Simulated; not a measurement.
# Band gap of SiO2 (Ima2) from density functionals to GW, part 2 of 2

Wanted: a ladder of band gaps for SiO2 (Ima2), from density functionals to G0W0.

Density functionals, hybrids and G0W0, plane waves, PAW. Known limits of the many-body steps: finite bands, screening cutoff and k mesh; no spin-orbit coupling in G0W0.

So far. Step 4 (HSE06 on the 4×4×4 mesh): Over mesh and listed points the gap is 7.490 eV, from k = (0.000, -0.500, 0.500) to k = Γ. The least direct gap found is 7.782 eV, at k = Γ. HSE06 against LDA: 7.490 − 5.628 = +1.862 eV. The runs also differ in mesh (6×6×6 and 4×4×4), so how much of this comes from the functional alone is not known. Step 5 (PBE0 on the 4×4×4 mesh): Over mesh and listed points the gap is 8.256 eV, from k = (0.000, -0.500, 0.500) to k = Γ. The least direct gap found is 8.550 eV, at k = Γ.

In doubt: masses and optical values from hybrid runs of this build are listed as unsure (steps 7, 8), which bears on the screening that GW takes from such a start.

**6. G0W0@LDA, 4×4×4 mesh, 1014 empty bands, screening to 170 eV, PAW set soft_1 files**

G0W0 replaces the xc potential by a self-energy built once from the orbitals of the start. Levels are corrected in the window of bands that the input names, at points of the mesh.

This step: G0W0 on LDA, plane waves, PAW; PAW set soft_1.

File input.yaml:

```yaml
crystal:
  lattice:
    - [-5.1085, 3.97895, 2.47825]
    - [5.1085, -3.97895, 2.47825]
    - [5.1085, 3.97895, -2.47825]
  atoms:
    - { symbol: Si, position: [0.8566, 0.60183, 0.45843] }
    - { symbol: Si, position: [0.1434, 0.39817, 0.54157] }
    - { symbol: Si, position: [0.8566, 0.89817, 0.75477] }
    - { symbol: Si, position: [0.1434, 0.10183, 0.24523] }
    - { symbol: O, position: [0.87536, 0.7641, 0.26992] }
    - { symbol: O, position: [0.49418, 0.60544, 0.73008] }
    - { symbol: O, position: [0.87536, 0.10544, 0.61126] }
    - { symbol: O, position: [0.49418, 0.2641, 0.38874] }
    - { symbol: O, position: [0.9661, 0.79157, 0.67453] }
    - { symbol: O, position: [0.11704, 0.29157, 0.32547] }
    - { symbol: O, position: [0.09431, 0.59431, 0.5] }
    - { symbol: O, position: [0.09431, 0.09431, 0.0] }
kpoints:
  mp_grid: { grid: [4, 4, 4] }
hamiltonian:
  xc: lda
  pseudopotentials: { kind: paw, paw: { folder: soft_1 }, xc_functional: pbe }
scf:
  occupations: { method: fixed }
gw:
  n_empty_bands: 1014
  ecut_chi: 170.0
  qp_bands: [v4, c4]
  qp_kpoints: band_edges
  screening: { model: contour_deformation }
```

Started as:

```console
> dft run input.yaml --threads 3 --pin off --max-ram 92160MiB --backend cuda --events-out ev --progress --plain --runs-dir out --devices 1 --max-vram 13GiB
```

Numbers of over 12 decimals in the logs are rounded to 6 here.

What it wrote:

```text
GPUs: using 1 of 1 available (devices: 1).
[...]
GPU FFT provider: cuFFT
GPU libraries: cuBLAS 13.8.2, cuFFT 12.4.0, cuSOLVER 12.3.4
Crystal: 12 atoms, lattice volume = 201.496 Å³
Basis set: ecut = 420 eV, 3965 PW (Γ)
Bands: 44, of which v1, the nominal top of the filled ones, is band 32 counted from 1 (31 counted from 0)
Symmetry: 4 space group operations
[...]
k-points: 18 of 64 (time reversal used)
[...]
0    36      8.7502    -8.7380    -3.9135   -14.7399  0.8501    10.8695    10.8385  root
[...]
17    33      7.0862    -7.9279    -3.4118   -13.1166  0.8615     8.8821     8.8631  root
    17    34      7.1689    -7.0701    -3.2070   -11.9223  0.8654     8.8299     8.8141  root
    17    35      7.8616    -4.7100    -2.6857    -8.6928  0.8823     9.1681     9.1587  root
    17    36      8.0395    -7.7468    -3.4073   -12.9888  0.8588     9.8957     9.8742  root
[key lines of the parts left out:]
SCF converged after 10 iterations
Free energy (F): -6890.542976 eV
Fermi energy:    -0.399585 eV
```

The job ended after 4.2 min (1 × NVIDIA H100 80GB HBM3 (shared by 6 runs) with 3 threads of AMD EPYC 7R13 (Zen 3), shared host; peak memory 5.3 GiB; 7.3 min of CPU time).

This step gave:

```
bands summed                                    : 1046
RPA ε∞ on this mesh (eigenvalues)               : 1.965, 2.025, 2.060
plane waves in the screening matrix             : 1007
G0W0 gap over the corrected points              : 8.927 eV
k of the valence top                            : 0, -0.5, -0.5
k of the conduction bottom                      : 0, 0, 0
starting gap on the mesh                        : 5.628 eV
Z at the valence top                            : 0.8031
Z at the conduction bottom                      : 0.8776
least direct G0W0 gap over the corrected points : 9.248 eV
```

Over all 18 irreducible mesh points the G0W0 gap is 8.927 eV, from k = (0.000, -0.500, -0.500) to k = Γ. The LDA gap of this run on the mesh is 5.628 eV. The two states that bound the G0W0 gap lie that far apart at the start, so the correction of the gap is 8.927 − 5.628 = +3.299 eV.

**7. G0W0@HSE06, 4×4×4 mesh, 471 empty bands, screening to 102 eV, PAW set soft_1 files**

This step: G0W0 on HSE06, plane waves, PAW; PAW set soft_1.

Changes to input.yaml since step 6:

```diff
@@ -21,4 +21,4 @@
 hamiltonian:
-  xc: lda
-  pseudopotentials: { kind: paw, paw: { folder: soft_1 }, xc_functional: pbe }
+  xc: hse06
+  pseudopotentials: { kind: paw, paw: { folder: soft_1 } }
 scf:
@@ -26,4 +26,4 @@
 gw:
-  n_empty_bands: 1014
-  ecut_chi: 170.0
+  n_empty_bands: 471
+  ecut_chi: 102
   qp_bands: [v4, c4]
```

What it wrote:

```text
GPUs: using 1 of 1 available (devices: 1).
[...]
GPU FFT provider: cuFFT
GPU libraries: cuBLAS 13.8.2, cuFFT 12.4.0, cuSOLVER 12.3.4
Crystal: 12 atoms, lattice volume = 201.496 Å³
Basis set: ecut = 420 eV, 3965 PW (Γ)
Bands: 44, of which v1, the nominal top of the filled ones, is band 32 counted from 1 (31 counted from 0)
Symmetry: 4 space group operations
[...]
k-points: 18 of 64 (time reversal used)
[...]
0    35      9.7470    -4.3778    -2.7676    -8.1871  0.8957    10.7931    10.7886  root
     0    36      9.9151    -7.2761    -3.1093   -11.8182  0.8848    11.3571    11.3479  root
[...]
17    33      8.0197    -4.1021    -2.2311    -7.1919  0.9094     8.8810     8.8784  root
    17    34      8.1351    -6.9434    -2.8833   -11.0693  0.8915     9.3840     9.3778  root
    17    35      8.7148    -6.1720    -2.7659   -10.1230  0.8933     9.9056     9.8999  root
    17    36      9.0886    -6.4223    -2.7801   -10.4358  0.8915    10.3283    10.3220  root
[key lines of the parts left out:]
Free energy (F): -7097.551498 eV
Fermi energy:    -1.402885 eV
```

The job ended after 2.9 min (1 × NVIDIA H100 80GB HBM3 (shared by 6 runs) with 3 threads; peak memory 3 GiB).

Numbers from this step:

```yaml
bands_summed: 503
rpa_eps_infinity_on_this_mesh_eigenvalues: 1.786, 1.826, 1.851
plane_waves_in_the_screening_matrix: 483
g0w0_gap_over_the_corrected_points: 9.373 eV
k_of_the_valence_top: 0, -0.5, -0.5
k_of_the_conduction_bottom: 0, 0, 0
starting_gap_on_the_mesh: 7.490 eV
z_at_the_valence_top: 0.8388
z_at_the_conduction_bottom: 0.9056
least_direct_g0w0_gap_over_the_corrected_points: 9.715 eV
```

Over all 18 irreducible mesh points the G0W0 gap is 9.373 eV, from k = (0.000, -0.500, -0.500) to k = Γ. The HSE06 gap of this run on the mesh is 7.490 eV. The two states that bound the G0W0 gap lie that far apart at the start, so the correction of the gap is 9.373 − 7.490 = +1.883 eV. G0W0@HSE06 against G0W0@LDA with 503 bands (a further run, in the table below): 9.373 − 8.716 = +0.657 eV, with the same mesh, files and cutoffs, and both edges at the same k points.

**8. G0W0@PBE0, 4×4×4 mesh, 471 empty bands, screening to 102 eV, PAW set soft_1 files**

This step: G0W0 on PBE0, plane waves, PAW; PAW set soft_1.

Changes to input.yaml since step 7:

```diff
@@ -21,3 +21,3 @@
 hamiltonian:
-  xc: hse06
+  xc: pbe0
   pseudopotentials: { kind: paw, paw: { folder: soft_1 } }
```

What it wrote:

```text
GPUs: using 1 of 1 available (devices: 1).
[...]
GPU FFT provider: cuFFT
GPU libraries: cuBLAS 13.8.2, cuFFT 12.4.0, cuSOLVER 12.3.4
Crystal: 12 atoms, lattice volume = 201.496 Å³
Basis set: ecut = 420 eV, 3965 PW (Γ)
Bands: 44, of which v1, the nominal top of the filled ones, is band 32 counted from 1 (31 counted from 0)
Symmetry: 4 space group operations
[...]
k-points: 18 of 64 (time reversal used)
[...]
0    35     10.1147    -4.3583    -2.6749    -7.7912  0.9013    10.8749    10.8728  root
     0    36     10.2968    -7.2448    -3.0030   -11.3952  0.8908    11.4495    11.4443  root
[...]
17    33      8.3810    -4.0511    -2.1477    -6.7628  0.9147     8.9460     8.9450  root
    17    34      8.5105    -6.9290    -2.7911   -10.6775  0.8970     9.4711     9.4678  root
    17    35      9.0825    -6.1814    -2.6814    -9.7692  0.8987     9.9919     9.9889  root
    17    36      9.4652    -6.3886    -2.6841   -10.0160  0.8973    10.4117    10.4084  root
[key lines of the parts left out:]
Free energy (F): -7098.955456 eV
Fermi energy:    -1.808754 eV
```

Wall time 2.1 min (1 × NVIDIA H100 80GB HBM3 (shared by 6 runs) with 3 threads); peak memory 3 GiB.

This step gave:

```yaml
bands_summed: 503
rpa_eps_infinity_on_this_mesh_eigenvalues: 1.751, 1.788, 1.812
plane_waves_in_the_screening_matrix: 483
g0w0_gap_over_the_corrected_points: 9.571 eV
k_of_the_valence_top: 0, -0.5, -0.5
k_of_the_conduction_bottom: 0, 0, 0
starting_gap_on_the_mesh: 8.256 eV
z_at_the_valence_top: 0.8461
z_at_the_conduction_bottom: 0.9105
least_direct_g0w0_gap_over_the_corrected_points: 9.916 eV
```

Over all 18 irreducible mesh points the G0W0 gap is 9.571 eV, from k = (0.000, -0.500, -0.500) to k = Γ. The PBE0 gap of this run on the mesh is 8.256 eV. The two states that bound the G0W0 gap lie that far apart at the start, so the correction of the gap is 9.571 − 8.256 = +1.315 eV. G0W0@PBE0 against G0W0@HSE06 with 503 bands: 9.571 − 9.373 = +0.198 eV, with the same mesh, files and cutoffs, and both edges at the same k points.

**9. All levels together**

Each gap is the least one over the points named; times are wall times on shared hosts, not benchmarks. A G0W0 time includes the run's own self-consistent start. Runs with listed points see these and the mesh alone, so an edge that moves elsewhere is missed. Rows marked * are further runs, not shown as steps, whose inputs differ from the G0W0 step on the same start in the columns given; solver thresholds can differ too. Symmetry makes (0.000, -0.500, 0.500) and (0.000, -0.500, -0.500) one point.

```tsv
level	mesh	files, cutoff	bands summed, screening	points	gap (eV)	valence top	conduction bottom	least direct gap (eV)	time
LDA	6×6×6	soft_1 PAW, 420 eV	-	mesh and path	5.628	(0.000, -0.500, 0.500)	Γ	5.912	18 s
r2SCAN	6×6×6	soft_1 PAW, 500 eV	-	mesh and listed points	6.474	(0.000, -0.500, 0.500)	Γ	6.754	17 s
HSE06	4×4×4	soft_1 PAW, 420 eV	-	mesh and listed points	7.490	(0.000, -0.500, 0.500)	Γ	7.782	70 s
PBE0	4×4×4	soft_1 PAW, 420 eV	-	mesh and listed points	8.256	(0.000, -0.500, 0.500)	Γ	8.550	49 s
G0W0@LDA*	4×4×4	soft_1 PAW, 420 eV	198, 51 eV	all 18 irreducible mesh points	8.601	(0.000, -0.500, -0.500)	Γ	8.937	41 s
G0W0@LDA*	4×4×4	soft_1 PAW, 420 eV	503, 102 eV	all 18 irreducible mesh points	8.716	(0.000, -0.500, -0.500)	Γ	9.048	66 s
G0W0@LDA	4×4×4	soft_1 PAW, 420 eV	1046, 170 eV	all 18 irreducible mesh points	8.927	(0.000, -0.500, -0.500)	Γ	9.248	4.2 min
G0W0@LDA*	2×2×2	soft_1 PAW, 420 eV	503, 102 eV	all 5 irreducible mesh points	8.754	(0.000, -0.500, -0.500)	Γ	9.088	18 s
G0W0@HSE06	4×4×4	soft_1 PAW, 420 eV	503, 102 eV	all 18 irreducible mesh points	9.373	(0.000, -0.500, -0.500)	Γ	9.715	2.9 min
G0W0@PBE0	4×4×4	soft_1 PAW, 420 eV	503, 102 eV	all 18 irreducible mesh points	9.571	(0.000, -0.500, -0.500)	Γ	9.916	2.1 min
```

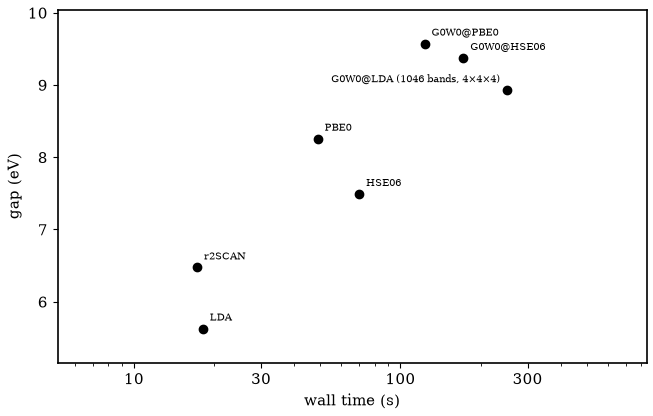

Gap against wall time for the runs shown as steps.

**10. Results**

```json
{"LDA, over mesh and path": "5.628 eV", "r2SCAN, over mesh and listed points": "6.474 eV", "HSE06, over mesh and listed points": "7.490 eV", "PBE0, over mesh and listed points": "8.256 eV", "G0W0@LDA (1046 bands, 4×4×4), over all 18 irreducible mesh points": "8.927 eV", "G0W0@HSE06, over all 18 irreducible mesh points": "9.373 eV", "G0W0@PBE0, over all 18 irreducible mesh points": "9.571 eV", "known limits": "finite bands, screening cutoff and k mesh; no spin-orbit coupling in G0W0"}
```

The rows run from 5.628 eV (LDA) to 9.571 eV (G0W0@PBE0). They differ in mesh, plane-wave cutoff, bands and screening cutoff of G0W0 and the points over which the gap was sought as well as in level, so only pairs that share these are like for like. PBE0 against HSE06: 8.256 − 7.490 = +0.766 eV, with the same mesh, files and cutoff, and both edges at the same k points. G0W0@HSE06 against G0W0@LDA with 503 bands: 9.373 − 8.716 = +0.657 eV, with the same mesh, files and cutoffs, and both edges at the same k points. G0W0@PBE0 against G0W0@HSE06 with 503 bands: 9.571 − 9.373 = +0.198 eV, with the same mesh, files and cutoffs, and both edges at the same k points. G0W0@LDA (1046 bands, 4×4×4) moves the gap of its own start on the mesh by 8.927 − 5.628 = +3.299 eV, between the same two levels. Both edges that LDA shows over mesh and path lie at k points where levels were corrected. Levels at other points were not corrected, so a lower G0W0 gap elsewhere in the zone is not ruled out. G0W0@HSE06 moves the gap of its own start on the mesh by 9.373 − 7.490 = +1.883 eV, between the same two levels. Both edges that HSE06 shows over mesh and listed points lie at k points where levels were corrected. Levels at other points were not corrected, so a lower G0W0 gap elsewhere in the zone is not ruled out. G0W0@PBE0 moves the gap of its own start on the mesh by 9.571 − 8.256 = +1.315 eV, between the same two levels. Both edges that PBE0 shows over mesh and listed points lie at k points where levels were corrected. Levels at other points were not corrected, so a lower G0W0 gap elsewhere in the zone is not ruled out. For G0W0@LDA: from 198 bands and 51 eV to 1046 bands and 170 eV the gap moves by 8.927 − 8.601 = +0.326 eV (rung by rung 8.601, 8.716, 8.927 eV); bands and screening cutoff rise together, so their parts are not told apart. A line in one over the bands through the two highest rungs gives 8.927 + (8.927 − 8.716) × 503 / (1046 − 503) = 9.122 eV, and through the pair below 8.716 + (8.716 − 8.601) × 198 / (503 − 198) = 8.791 eV. The two differ by 0.331 eV, not under the 0.030 eV asked, so the law does not hold well over these rungs and the limit is not known. The other G0W0 rows are shown at one basis each (503 bands), so their distance from the limit is not known here. With the 2×2×2 mesh in place of the 4×4×4 mesh and all else as in the G0W0@LDA row with 503 bands, the gap differs by 8.754 − 8.716 = +0.038 eV, and that of the start by 5.627 − 5.628 = −0.001 eV. The G0W0 runs are scalar-relativistic. G0W0@LDA runs of this series with other atomic data on the same mesh, not shown as steps, give 8.735 eV (hard PAW, 930 eV, 503 bands, screening to 102 eV; the table's row with the same empty bands and screening cutoff has 8.716 eV); where bands and cutoffs differ too, the part of the files is not isolated.

[Paths, hosts, dates, memory and timing lines, banners, echoed tables and standing remarks are left out of the program output.]

[Logs are printed without paths, hosts, clocks, repeated set-up lines and the standing remarks that a program may print on its own settings, such as how far it seeks lower states.]

[Runs of the session that timed out or met a known fault of the program may be left out.]

[Cells called generated may have been cut or substituted from an entry of the Crystallography Open Database or the Materials Project.]

[Hosts, paths, dates, database ids (printed as entryN), source tags and the programs' standing remarks are cut or masked in the printed files.]

[Where an RPA ε∞ is given, it is that of the G0W0 mesh and is not shown converged in it. Names of k-points follow the symmetry that the program found, which can be lower than the space group named. Band edges on a path are those of the sampled points; other points can move an edge, and change direct to indirect where valleys lie close.]

[Hybrid gaps are those of their k-mesh and are not shown converged in it.]
